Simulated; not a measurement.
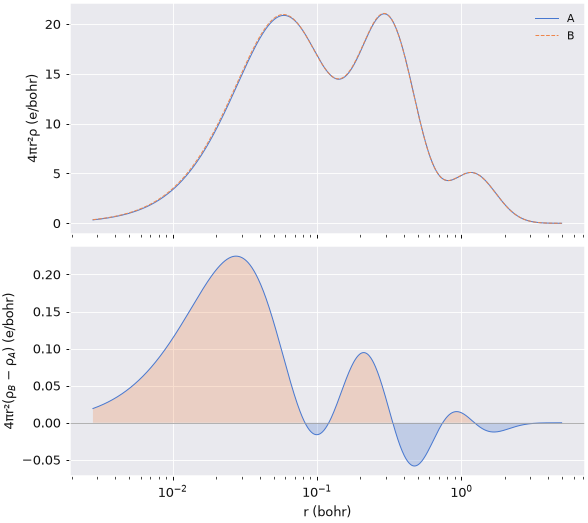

Ar²⁺ (Z = 18, 16 electrons) in [Ne] 3s2 3p4 (open shells shared over both j by 2j + 1) was computed with two values of the speed of light (atomic units): c = 137.036; c = 685.18. Computed with the in-house radial solver: Dirac Kohn-Sham, PBE, spin-unpolarised, spherical densities, point nucleus.

The plot shows both radial densities and the radial density of run B less that of run A; on the logarithmic r axis, areas aren't charges.

Question: Which run is A and which is B? Where does the charge move?

Answer: A is c = 685.18; B is c = 137.036. B holds 0.027 electrons more than A where the difference is positive (most at r = 0.027 bohr) and 0.027 electrons fewer where it is negative (most at r = 0.47 bohr), with no net change.

Run times: of two timed runs behind this, the shorter took 0.06 s of wall time and the longer 0.07 s, on one thread (processor not recorded).
